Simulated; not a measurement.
## Single-point calculation of CHBBr

CHBBr, multiplicity 2, computed with UHF-CCSD(T), frozen core/def2-TZVPP.

The geometry comes from this level: PBE0-D4/def2-TZVP.

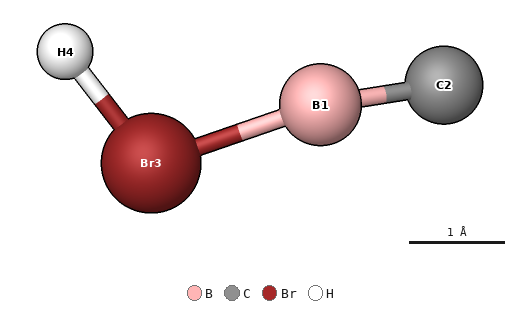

Figure 1. The structure (ball-and-stick view, seen on its broad side; atoms are numbered from 1 in the order of the input). Bond lengths as drawn: Br–H 1.49 Å, B–Br 1.89 Å and B–C 1.40 Å.

### Input file
```yaml
crystal:
  periodic: [false, false, false]
  atoms:
    - {symbol: B, position_ang: [-0.214256, 0.201796, -0.646345]}
    - {symbol: C, position_ang: [-1.248070, 0.377220, -1.570222]}
    - {symbol: Br, position_ang: [0.735849, -0.681602, 0.724282]}
    - {symbol: H, position_ang: [0.780193, 0.210606, 1.913618]}
basis:
  gaussian: {orbitals: def2-TZVPP}
magnetization: {spin_polarized: true, initial_magnetization: 1}
correlation: {method: ccsd_t}
scf: {omitted_lower_state_checks: [cluster_reference]}
```

Run on 2 threads of Arm Neoverse V2, 23 GiB of memory available, shared host.

Run as:
```bash
dft run in.yaml --threads 2 --pin off --events-out ev --progress --plain --max-ram 4352MiB
```

### Output
```
Functional definition: HF
  name "HF"
  cite "Fock, Z. Phys. 61, 126 (1930) doi:10.1007/BF01340294"
  parent pbe
  exchange = exact_x
  correlation = 0
these checks for a lower state are left out or cut short: cluster_reference
792 factors; integrals over basis functions are off by at most 9.7e-4 eV
mean field evaluation 1: about -71703.9468 eV, gradient 2.7e1 eV
mean field evaluation 2: about -71703.9516 eV, gradient 2.7e1 eV
mean field evaluation 4: about -71709.3880 eV, gradient 3.8e0 eV
mean field evaluation 8: about -71709.7681 eV, gradient 3.1e-1 eV
mean field evaluation 16: about -71709.7880 eV, gradient 1.7e-1 eV
mean field evaluation 32: about -71709.8044 eV, gradient 2.3e-1 eV
mean field evaluation 64: about -71706.6608 eV, gradient 4.8e0 eV
mean field evaluation 96: about -71708.2371 eV, gradient 4.8e0 eV
mean field evaluation 128: about -71709.7219 eV, gradient 1.6e0 eV
mean field evaluation 160: about -71704.9675 eV, gradient 2.6e1 eV
mean field evaluation 192: about -71709.8102 eV, gradient 1.0e-1 eV
mean field -71710.02528804 eV, -2635.2948225347 hartree, gradient 3.2e-6 eV, S^2 1.827393; 19 other end points of the search recorded, 0 dependent functions left out
11 core orbitals not correlated: weight in the atoms' cores, before any rotation towards them, 1.000 or more for the frozen orbitals, at most 0.000 for the correlated occupied ones
reference -71710.02528804 eV, -2635.2948225347 hartree; 13, 12 occupied and 100, 101 virtual orbitals, 792 factors
second order -12.51497812 eV of doubles, -0.00000000 eV of singles
cycle   1  -12.83003597 eV  change   -3.2e-1 eV  update   1.2e-1
cycle   2  -13.38534535 eV  change   -5.6e-1 eV  update   6.4e-2
cycle   3  -13.64994061 eV  change   -2.6e-1 eV  update   5.4e-2
cycle   4  -13.81502133 eV  change   -1.7e-1 eV  update   3.5e-2
cycle   5  -13.87861847 eV  change   -6.4e-2 eV  update   2.1e-2
cycle   6  -13.92417905 eV  change   -4.6e-2 eV  update   1.5e-2
cycle   7  -13.94063718 eV  change   -1.6e-2 eV  update   1.2e-2
cycle   8  -13.95907700 eV  change   -1.8e-2 eV  update   1.1e-2
cycle   9  -13.97549815 eV  change   -1.6e-2 eV  update   9.8e-3
cycle  10  -14.00352925 eV  change   -2.8e-2 eV  update   8.0e-3
cycle  11  -14.02088245 eV  change   -1.7e-2 eV  update   5.3e-3
cycle  12  -14.02175095 eV  change   -8.7e-4 eV  update   3.0e-3
cycle  13  -14.02467621 eV  change   -2.9e-3 eV  update   1.5e-3
cycle  14  -14.02529055 eV  change   -6.1e-4 eV  update   9.0e-4
cycle  15  -14.02484076 eV  change    4.5e-4 eV  update   5.2e-4
cycle  16  -14.02530602 eV  change   -4.7e-4 eV  update   3.7e-4
cycle  17  -14.02487477 eV  change    4.3e-4 eV  update   3.0e-4
cycle  18  -14.02432938 eV  change    5.5e-4 eV  update   2.5e-4
cycle  19  -14.02394324 eV  change    3.9e-4 eV  update   2.0e-4
cycle  20  -14.02365009 eV  change    2.9e-4 eV  update   1.4e-4
cycle  21  -14.02384757 eV  change   -2.0e-4 eV  update   9.8e-5
cycle  22  -14.02409489 eV  change   -2.5e-4 eV  update   6.4e-5
cycle  23  -14.02421269 eV  change   -1.2e-4 eV  update   3.8e-5
cycle  24  -14.02425503 eV  change   -4.2e-5 eV  update   1.9e-5
cycle  25  -14.02427357 eV  change   -1.9e-5 eV  update   9.9e-6
cycle  26  -14.02427752 eV  change   -4.0e-6 eV  update   4.8e-6
```

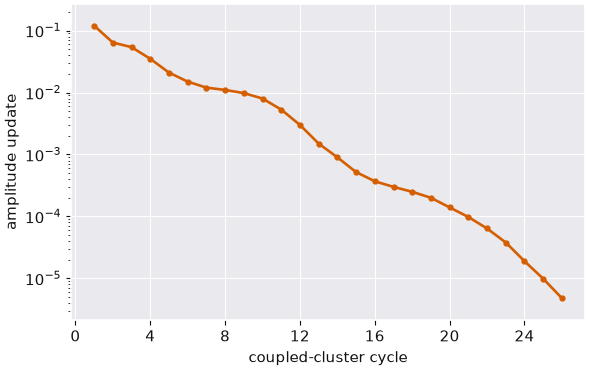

Figure 2. Convergence of the coupled-cluster equations: amplitude update against the coupled-cluster cycle. The residual falls at every step.

```
perturbative correction -0.81530625 eV, -0.0299619522 hartree
Total energy: -71724.86487182 eV, -2635.8401671798 hartree
Checks for a lower state left out: cluster_reference
```

### Key numbers

```csv
quantity,value
outcome,converged
total energy,−71724.8649 eV
mean-field energy,−71710.0253 eV
CCSD correlation,−14.0243 eV
(T) correction,−0.8153 eV
T1 diagnostic,0.092
⟨S²⟩,1.827
SCF solution under orbital rotations,stable
wall time,68 s (CPU time 2.2 min)
peak memory,1.3 GiB
```

### Remarks

⟨S²⟩ is 1.83 against 0.75 for a pure state: the solution is spin-contaminated.
